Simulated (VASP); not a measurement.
**AlN with r2SCAN: from relaxation to properties**

How well does r2SCAN reproduce what experiment finds for AlN? The cell is relaxed first, and properties follow on it. The steps: relaxing cell and atoms (r2SCAN), density, ELF and potential (r2SCAN), bands along the symmetry lines (r2SCAN), density of states (r2SCAN), zone-centre phonons (r2SCAN), optical spectrum (r2SCAN), independent-particle dielectric function (r2SCAN), band structure (HSE06) and bands along the symmetry lines (TB-mBJ). Left out of this account: 1 further run (core levels: core levels are not valid at this level). The start is a cell from a database of measured crystal structures.

Main program and level: VASP 6.6.1; r2SCAN; plane waves and PAW (Al, N), in the first sound run; inputs show where later runs differ.

**What experiment says.**

“Electronic structure and chemical bonding anisotropy investigation of wurtzite AlN” (2011, arxiv:1112.6088) quotes from earlier work for AlN, wurtzite (literature value): lattice constant a (a lattice parameter, reported experimental value) 3.111 Å [Literature experimental value cited in the paper's theory part].

“Structural, Surface and Optical Studies of m- and c-Face AlN Crystals Grown by Physical Vapor Transport Method” (2023, pmc:10004678) reports for AlN, wurtzite, by micro-Raman, 532 nm excitation (m-face PVT-grown bulk crystal, 300 K): Raman mode (E2(low)) about 247.6 cm⁻¹; Raman mode (A1(TO)) about 610.4 cm⁻¹ [m-face sample; 325 nm excitation gives 609.2 cm-1]; Raman mode (E2(high)) about 656.1 cm⁻¹ [stress-sensitive mode; residual stress in the crystal is evaluated from it]; Raman mode (E1(TO)) about 669.1 cm⁻¹.

This is a report of a sequence of runs, with most program output left out.

## Step 1: Starting point

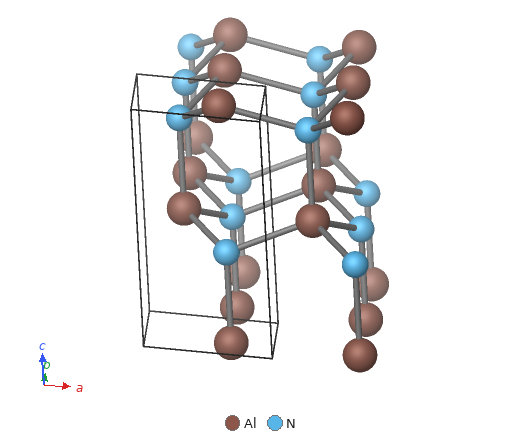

The cell as given, slightly off an axis (aluminium brown, nitrogen blue). 2×3×1 cells are drawn. Some periodic images of atoms are drawn too.

As a file:

```xyz
4
Lattice="3.1100 0.0000 0.0000 -1.5550 2.6933 0.0000 0.0000 0.0000 4.9800" Properties=species:S:1:pos:R:3 pbc="T T T"
Al    1.5550    0.8978    0.0000
Al    0.0000    1.7956    2.4900
N     1.5550    0.8978    1.9024
N     0.0000    1.7956    4.3924
```

## Step 2: Relaxing cell and atoms (r2SCAN)

The start need not lie at this functional's minimum. ISIF = 3 frees volume, shape and positions, and EDIFFG sets the threshold on forces and stress at which the search stops. r2SCAN adds the kinetic-energy density, costs more than a GGA and is run with LASPH.

The input, INCAR:

```
SYSTEM = AlN
PREC = Accurate
ENCUT = 520
EDIFF = 1E-06
NELM = 100
ISMEAR = 0
SIGMA = 0.05
LREAL = .FALSE.
ALGO = Normal
METAGGA = R2SCAN
LASPH = .TRUE.
NBANDS = 14
LORBIT = 11
LWAVE = .FALSE.
LCHARG = .FALSE.
KPAR = 4
IBRION = 2
NSW = 60
ISIF = 3
EDIFFG = -0.01
```

The input, POSCAR:

```
AlN
1.0
    3.1100000000      0.0000000000      0.0000000000
   -1.5550000000      2.6933390058      0.0000000000
    0.0000000000      0.0000000000      4.9800000000
Al N
2 2
Direct
    0.6666666667      0.3333333333      0.0000000000
    0.3333333333      0.6666666667      0.5000000000
    0.6666666667      0.3333333333      0.3820000000
    0.3333333333      0.6666666667      0.8820000000
```

The input, KPOINTS:

```
Automatic mesh
0
Gamma
8 8 5
0 0 0
```

The projector-augmented-wave data sets are Al and N (PBE family, release 64).

Launch:

```bash
$ mpirun -np 4 vasp_std
```

Elapsed: 30 s, on 4 MPI ranks of Intel Xeon Platinum 8259CL at 2.50GHz (Skylake/Cascade Lake), shared host; peak memory 0.64 GiB.

The gap is read on the k-mesh alone, so it is an upper bound where the band edges lie off the mesh. The PAW data sets were made with PBE, which is usual practice but a small mismatch for other functionals. The run keeps the 12 symmetry operations of its start, so it cannot find a distortion of lower symmetry.

The steps of the relaxation:

```csv
step,energy less that of the first step (eV),largest force (eV/Å),pressure (GPa),volume (Å³)
1,0.0000,0.0162,-0.97,41.71
2,0.0002,0.0041,1.07,41.34
3,-0.0005,0.0072,-0.06,41.55
```

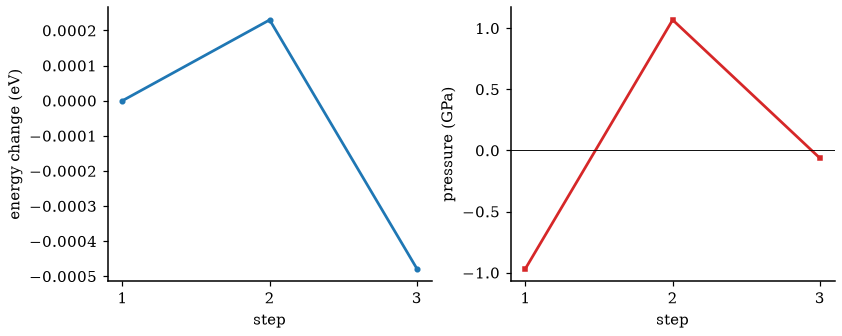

Energy and pressure along the relaxation.

```csv
"conventional cell, symmetrised",before,after,change
a (Å),3.110,3.106,-0.1 %
b (Å),3.110,3.106,-0.1 %
c (Å),4.980,4.974,-0.1 %
volume (Å³/atom),10.43,10.39,-0.4 %
```

Final coordinates:

```xyz
4
Lattice="3.1057 0.0000 0.0000 -1.5529 2.6896 0.0000 0.0000 0.0000 4.9739" Properties=species:S:1:pos:R:3 pbc="T T T"
Al    1.5529    0.8965    0.0003
Al    0.0000    1.7931    2.4873
N     1.5529    0.8965    1.8997
N     0.0000    1.7931    4.3866
```

Numbers from this step:

```yaml
electrons: 16
bands: 14
irreducible_k_points: 30
symmetry_operations: 12
free_energy_toten: -38.46 eV
fermi_energy: 6.225 eV
pressure: -0.06266 GPa
metallic: no
valence_top_at_k: 0, 0, 0
conduction_bottom_at_k: 0, 0, 0
least_direct_gap_at_k: 0, 0, 0
scf_cycles_over_all_ionic_steps: 24
gap_on_the_k_mesh: 4.929 eV
least_direct_gap_on_the_k_mesh: 4.929 eV
```

It ends with a largest force of 0.007 eV/Å and a pressure of -0.06 GPa. The volume lies -0.4 % from that of the database's start, which holds the thermal and zero-point expansion of its experiment.

## Step 3: Density, ELF and potential (r2SCAN)

A single point on the relaxed cell gives a clean self-consistent state, with density, ELF and potential written out.

Edit INCAR of step 2 so:

```diff
@@ -14,7 +14,5 @@
 LWAVE = .FALSE.
-LCHARG = .FALSE.
-KPAR = 4
-IBRION = 2
-NSW = 60
-ISIF = 3
-EDIFFG = -0.01
+LCHARG = .TRUE.
+ISIF = 2
+LELF = .TRUE.
+LVHAR = .TRUE.
```

The input, POSCAR:

```
AlN
1.0
    3.1057024824      0.0000000000      0.0000000000
   -1.5528512412      2.6896172464      0.0000000000
    0.0000000000      0.0000000000      4.9738875170
Al N
2 2
Direct
    0.6666666667      0.3333333333      0.0000683508
    0.3333333333      0.6666666667      0.5000683508
    0.6666666667      0.3333333333      0.3819316492
    0.3333333333      0.6666666667      0.8819316492
```

KPOINTS is that of step 2.

Launch:

```bash
$ mpirun -np 4 vasp_std
```

Elapsed: 16 s, on 4 MPI ranks; peak memory 0.48 GiB; 63 s of CPU time.

This step gave:

```
SCF cycles   : 15
bands        : 16
Fermi energy : 6.232 eV
pressure     : -0.06356 GPa
```

Valence electrons inside each PAW sphere by angular momentum. Sphere charges, by row:

```csv
atom,s (e),p (e),d (e),tot (e)
Al1,0.368,0.451,0,0.818
Al2,0.368,0.451,0,0.818
N3,1.23,2.674,0,3.905
N4,1.23,2.674,0,3.905
```

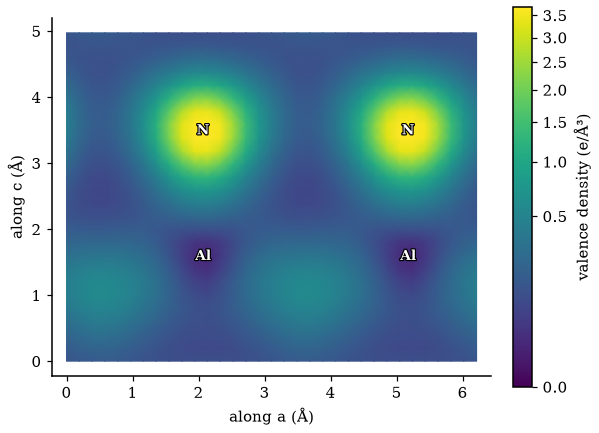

Valence density in the ac plane at fractional y = 0.333, with atoms of Al and N within 0.2 Å of it. It is the smooth field of the valence electrons, not physical close to the nuclei. The map starts off the cell's origin, so that atoms lie inside it. The colour scale is stretched toward low values.

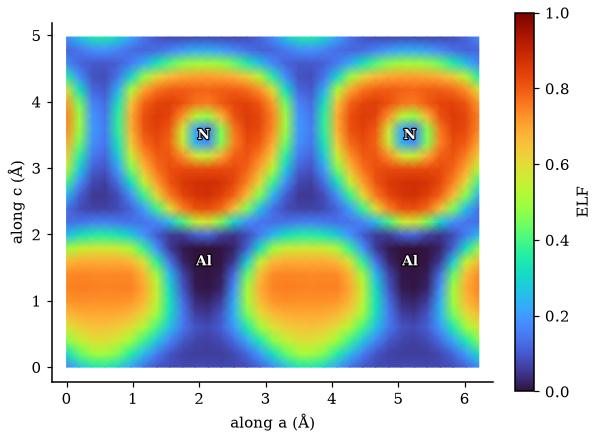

ELF in the ac plane at fractional y = 0.333, with atoms of Al and N within 0.2 Å of it. It is the smooth field of the valence electrons, not physical close to the nuclei. The map starts off the cell's origin, so that atoms lie inside it.

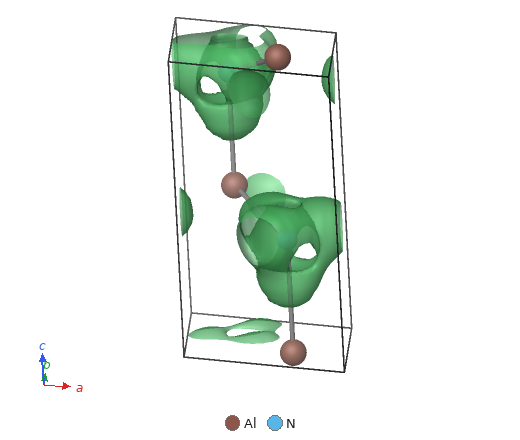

Surface of ELF = 0.81.

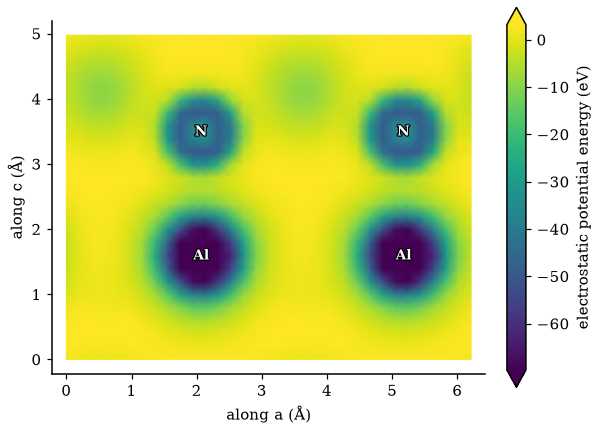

Electrostatic potential energy in the ac plane at fractional y = 0.333, with atoms of Al and N within 0.2 Å of it. With pseudopotentials it is smooth inside the atoms' cores, unlike the true potential. The map starts off the cell's origin, so that atoms lie inside it.

In this run the pressure is -0.06 GPa, small enough to go on.

## Step 4: Bands along the symmetry lines (r2SCAN)

Levels along the symmetry lines show where the bands peak and cross; KPOINTS_OPT computes them in the converged potential.

The input, INCAR:

```
SYSTEM = AlN
PREC = Accurate
ENCUT = 520
EDIFF = 1E-06
NELM = 100
ISMEAR = 0
SIGMA = 0.05
LREAL = .FALSE.
ALGO = Normal
METAGGA = R2SCAN
LASPH = .TRUE.
NBANDS = 22
LORBIT = 11
LWAVE = .FALSE.
LCHARG = .FALSE.
KPAR = 4
```

POSCAR is that of step 3.

KPOINTS is that of step 3.

The input, KPOINTS_OPT:

```
Line mode
16
Line-mode
Reciprocal
  0.00000000   0.00000000   0.00000000 GAMMA
  0.50000000   0.00000000   0.00000000 M

  0.50000000   0.00000000   0.00000000 M
  0.33333333   0.33333333   0.00000000 K

  0.33333333   0.33333333   0.00000000 K
  0.00000000   0.00000000   0.00000000 GAMMA

  0.00000000   0.00000000   0.00000000 GAMMA
  0.00000000   0.00000000   0.50000000 A

  0.00000000   0.00000000   0.50000000 A
  0.50000000   0.00000000   0.50000000 L

  0.50000000   0.00000000   0.50000000 L
  0.33333333   0.33333333   0.50000000 H

  0.33333333   0.33333333   0.50000000 H
  0.00000000   0.00000000   0.50000000 A

  0.50000000   0.00000000   0.50000000 L
  0.50000000   0.00000000   0.00000000 M

  0.33333333   0.33333333   0.00000000 K
  0.33333333   0.33333333   0.50000000 H
```

Launch:

```bash
$ mpirun -np 4 vasp_std
```

The job ended after 64 s (4 MPI ranks; peak memory 0.7 GiB; 4.2 min of CPU time).

This step gave:

```
bands                             : 22
Fermi energy                      : 6.182 eV
pressure                          : -0.05562 GPa
least gap on mesh and path        : 4.929 eV
least direct gap on mesh and path : 4.929 eV
```

Electronic bands along the path, in eV, zero at the valence-band top; v1 is the highest filled band, c1 the lowest empty one:

```csv
point,v4,v3,v2,v1,c1,c2,c3,c4
Γ,-0.90,-0.23,-0.23,0.00,4.93,7.54,11.63,12.04
M,-3.40,-2.15,-1.78,-0.72,6.45,6.56,9.06,11.27
K,-3.81,-2.53,-2.42,-2.42,5.69,9.16,10.58,10.58
Γ,-0.90,-0.23,-0.23,0.00,4.93,7.54,11.63,12.04
A,-0.57,-0.57,-0.57,-0.57,7.27,7.27,11.33,11.33
L,-1.51,-1.51,-1.40,-1.40,6.00,6.00,10.15,10.15
H,-3.93,-3.93,-0.81,-0.81,8.15,8.15,8.65,8.65
A,-0.57,-0.57,-0.57,-0.57,7.27,7.27,11.33,11.33
jump to L,-1.51,-1.51,-1.40,-1.40,6.00,6.00,10.15,10.15
M,-3.40,-2.15,-1.78,-0.72,6.45,6.56,9.06,11.27
jump to K,-3.81,-2.53,-2.42,-2.42,5.69,9.16,10.58,10.58
H,-3.93,-3.93,-0.81,-0.81,8.15,8.15,8.65,8.65
```

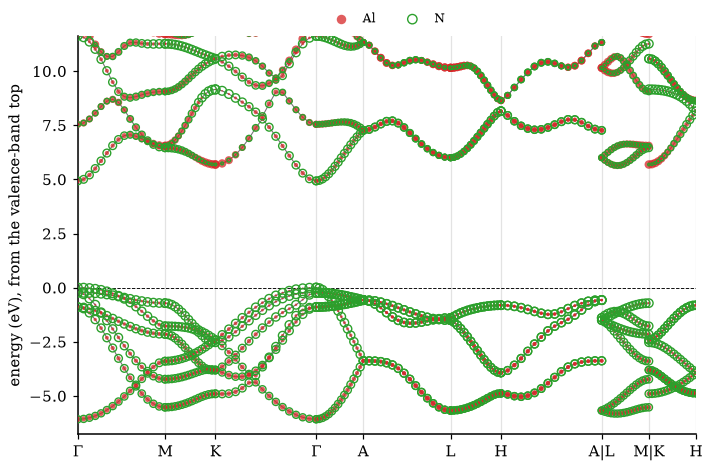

Electronic bands along the path; dots are coloured as in the legend, and their area grows with the weight.

The path finds the gap of the mesh within 0.02 eV, so the mesh comes close to both band edges.

## Step 5: Density of states (r2SCAN)

A density of states needs more k-points than a total energy; ISMEAR = -5 takes tetrahedra, and LORBIT projects the states on the PAW spheres. The mesh is finer than in the run before.

Edit INCAR of step 4 so:

```diff
@@ -5,3 +5,3 @@
 NELM = 100
-ISMEAR = 0
+ISMEAR = -5
 SIGMA = 0.05
@@ -16 +16,2 @@
 KPAR = 4
+NEDOS = 2001
```

POSCAR is that of step 4.

The input, KPOINTS:

```
Automatic mesh
0
Gamma
12 12 7
0 0 0
```

Launch:

```bash
$ mpirun -np 4 vasp_std
```

Wall time 45 s (4 MPI ranks); peak memory 0.76 GiB; 2.9 min of CPU time.

This step gave:

```
irreducible k-points           : 76
Fermi energy                   : 5.955 eV
pressure                       : -0.05637 GPa
gap on the k-mesh              : 4.930 eV
least direct gap on the k-mesh : 4.930 eV
```

The density of states has structure finer than the step of the table below, so its rows give means over 1 eV, whole bins alone (the curve runs from -12.0 to 12.6 eV). Peaks (eV: height): total -4.9: 3.39, -1.4: 3.93, -0.9: 5.52, 10.8: 3.13; N p -4.9: 1.11, -0.9: 3.06, 10.8: 0.561; Al p -1.4: 0.299, -1.0: 0.375, 10.1: 0.237, 10.6: 0.262; Al s -4.9: 0.376, 10.1: 0.279, 10.8: 0.264, 12.2: 0.409; N s -4.0: 0.065, 6.9: 0.188, 8.0: 0.098, 9.6: 0.129.

States under -12.0 eV and over 12.6 eV are left out. Density of states against energy, zero at the valence-band top; means over each step; values in states/eV/cell:

```csv
energy (eV),total,N p,Al p,Al s,N s
-7,0,0,0,0,0
-6,0.253,0.0776,0.0124,0.0311,0.00179
-5,2.22,0.723,0.105,0.256,0.0399
-4,1.32,0.471,0.0662,0.123,0.0415
-3,1.72,0.708,0.125,0.0872,0.0264
-2,2.45,1.17,0.199,0.0548,0.0157
-1,3.65,1.98,0.242,0.0266,0.00760
0,0.407,0.240,0.0144,3.5e-4,1.8e-4
1,0,0,0,0,0
2,0,0,0,0,0
3,0,0,0,0,0
4,0,0,0,0,0
5,0.0119,7.8e-4,9.3e-5,0.00127,0.00358
6,0.757,0.0572,0.0614,0.0264,0.0535
7,1.91,0.226,0.165,0.0669,0.140
8,1.08,0.167,0.0832,0.0456,0.0635
9,0.815,0.117,0.0462,0.0735,0.0531
10,1.85,0.251,0.155,0.162,0.0714
11,1.56,0.276,0.130,0.133,0.0275
12,1.81,0.236,0.212,0.240,0.0379
```

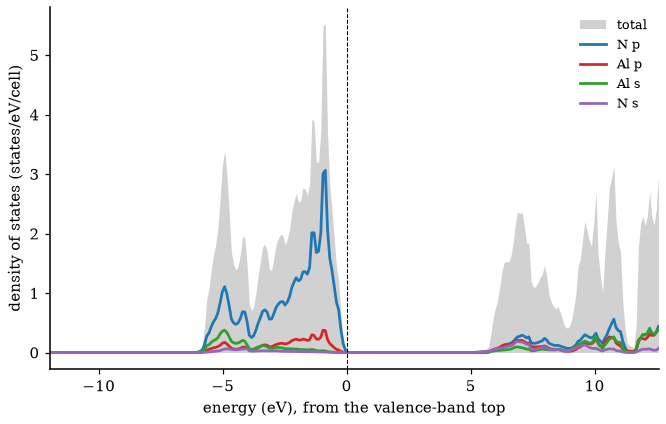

Density of states against energy.

The gap on this mesh is 4.93 eV. In the top eV of the valence band the largest shares in the PAW spheres are N p 56 % and Al p 6 %. The rest lies in smaller channels or between the spheres.

## Step 6: Zone-centre phonons (r2SCAN)

Zone-centre modes test whether the atoms sit at a minimum within this cell. IBRION = 6 takes the force constants from differences of forces between displaced cells, so the forces must be tight.

The input, INCAR:

```
SYSTEM = AlN
PREC = Accurate
ENCUT = 520
EDIFF = 1E-08
NELM = 100
ISMEAR = 0
SIGMA = 0.05
LREAL = .FALSE.
ALGO = Normal
METAGGA = R2SCAN
LASPH = .TRUE.
NBANDS = 14
LORBIT = 11
LWAVE = .FALSE.
LCHARG = .FALSE.
KPAR = 4
IBRION = 6
NFREE = 2
POTIM = 0.015
ISIF = 2
NSW = 1
```

POSCAR is that of step 5.

The input, KPOINTS:

```
Automatic mesh
0
Gamma
8 8 5
0 0 0
```

Launch:

```bash
$ mpirun -np 4 vasp_std
```

Run time: 4.3 min. Hardware: 4 MPI ranks; peak memory 1.1 GiB.

The last energy, forces, stress and levels in OUTCAR belong to the last displaced cell, not to the cell of POSCAR.

This step gave:

| Quantity | Value |
| --- | --- |
| bands | 14 |
| irreducible k-points | 30 |
| pressure of the cell | -0.06117 GPa |
| largest force of the cell | 0.007256 eV/Å |

Transverse limit, no LO-TO splitting. Modes at Γ, with each element's share of the kinetic energy:

```csv
mode,frequency (cm⁻¹),symmetry,Al %,N %
1,-1.8,acoustic,66,34
2,0.0,acoustic,66,34
3,0.0,acoustic,66,34
4,250.4,E2,71,29
5,250.4,E2,71,29
6,556.2,B,100,0
7,624.5,A1,34,66
8,669.9,E2,29,71
9,669.9,E2,29,71
10,682.6,E1,34,66
11,682.6,E1,34,66
12,742.2,B,0,100
```

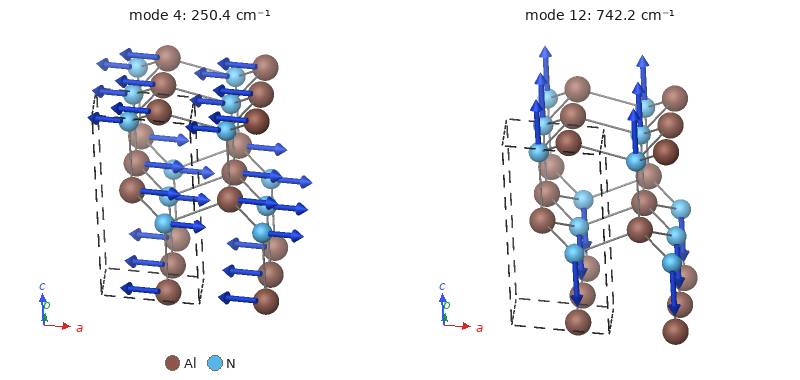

Displacement patterns of modes 4 and 12 at Γ; arrows are exaggerated. 2×3×1 cells are drawn. Some periodic images of atoms are drawn too.

The three acoustic modes lie within 1.8 cm⁻¹ of zero, and all others are real. By the characters of their eigenvectors the optical modes sort into (cm⁻¹) Raman active: E2 250, A1 624, E2 670, E1 683; infrared active: A1 624, E1 683; silent: B 556, B 742. B labels carry no number here, since it depends on the setting of the axes.

## Step 7: Optical spectrum (r2SCAN)

LOPTICS sums transitions from filled to empty bands. The mesh is finer than in the run before. NBANDS is raised for it.

The input, INCAR:

```
SYSTEM = AlN
PREC = Accurate
ENCUT = 520
EDIFF = 1E-06
NELM = 100
ISMEAR = 0
SIGMA = 0.05
LREAL = .FALSE.
ALGO = Normal
METAGGA = R2SCAN
LASPH = .TRUE.
NBANDS = 40
LORBIT = 11
LWAVE = .FALSE.
LCHARG = .FALSE.
KPAR = 4
LOPTICS = .TRUE.
NEDOS = 1500
CSHIFT = 0.1
```

POSCAR is that of step 6.

The input, KPOINTS:

```
Automatic mesh
0
Gamma
11 11 6
0 0 0
```

Launch:

```bash
$ mpirun -np 4 vasp_std
```

It took 67 s on 4 MPI ranks; peak memory 0.98 GiB; 4.4 min of CPU time.

These are independent-particle spectra without excitons or local fields, and fine structure depends on the mesh and on CSHIFT.

Numbers from this step:

- bands: 40
- irreducible k-points: 64
- Fermi energy: 6.130 eV
- pressure: -0.06207 GPa
- gap on the k-mesh: 4.929 eV
- least direct gap on the k-mesh: 4.929 eV

The imaginary dielectric function has structure finer than the step of the table below, so its rows give means over 1 eV, whole bins alone (the curve runs from 0 to 25.0 eV). Peaks (eV: height): xx 7.7: 7.05, 8.7: 8.41, 9.5: 6.87, 11.7: 6.37, 12.4: 5.48; zz 6.9: 5.21, 7.4: 10.6, 10.6: 7.15, 11.5: 5.57, 12.5: 5.57, 14.2: 4.69.

Imaginary dielectric function against photon energy; means over each step:

```csv
photon energy (eV),xx,zz
1,0.00700,0.00806
2,0.0153,0.0179
3,0.0274,0.0326
4,0.0503,0.0642
5,0.200,0.405
6,0.916,1.08
7,2.91,5.21
8,6.50,7.77
9,6.93,4.32
10,4.58,4.65
11,4.41,5.42
12,5.19,4.40
13,4.96,5.00
14,4.16,3.94
15,2.89,2.37
16,1.83,1.90
17,1.28,1.31
18,0.895,0.874
19,0.562,0.592
20,0.457,0.420
21,0.359,0.415
22,0.327,0.374
23,0.260,0.350
24,0.265,0.318
```

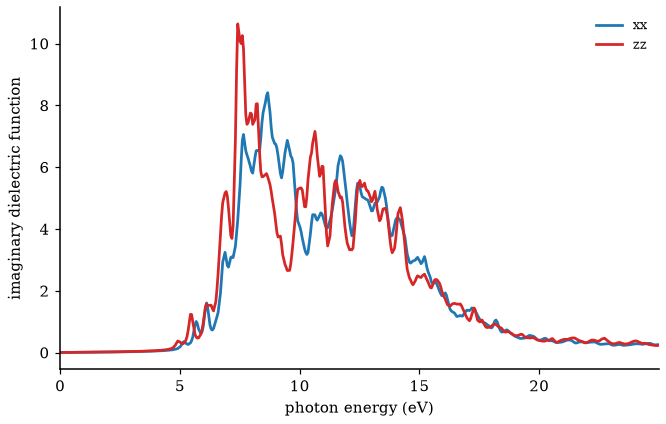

Imaginary dielectric function against photon energy.

Table of real dielectric function by photon energy:

```csv
photon energy (eV),xx,zz
0.0,4.10,4.27
2.5,4.33,4.54
5.0,5.59,5.91
7.5,8.92,6.39
10.0,0.472,3.24
12.5,0.499,0.985
15.0,-1.57,-1.31
17.5,-1.22,-1.08
20.0,-0.373,-0.341
22.5,0.0382,0.122
```

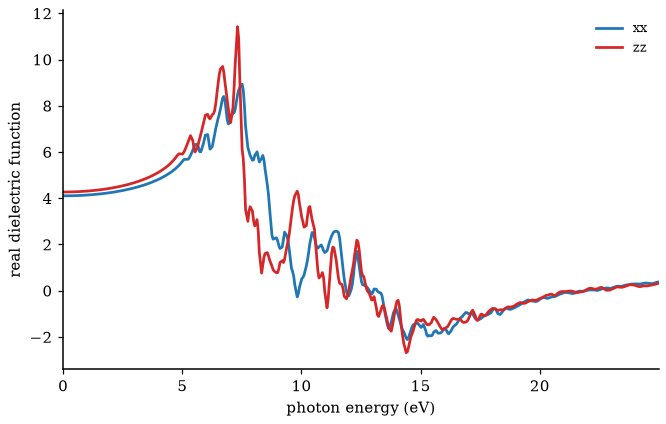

Real dielectric function, plotted against photon energy.

The mean of ε2 over directions passes 5 % of its top at 5.34 eV, against a least direct gap of 4.93 eV on this mesh, so the first direct transitions are weak, forbidden or few.

(Part 1 of 2 ends here.)

[Lines on the potential files, build, host, timing and source positions are cut from VASP's logs without a mark.]

[Logs are printed without paths, hosts, clocks, repeated set-up lines and the standing remarks that a program may print on its own settings, such as how far it seeks lower states.]

[Hosts, paths, dates, database ids (printed as entryN), source tags and the programs' standing remarks are cut or masked in the printed files.]

[A measured line is paired with the nearest computed mode of its activity, which favours agreement.]

[In band tables of VASP the shares of atoms and orbitals are scaled to a sum of 1 inside the atoms' spheres.]
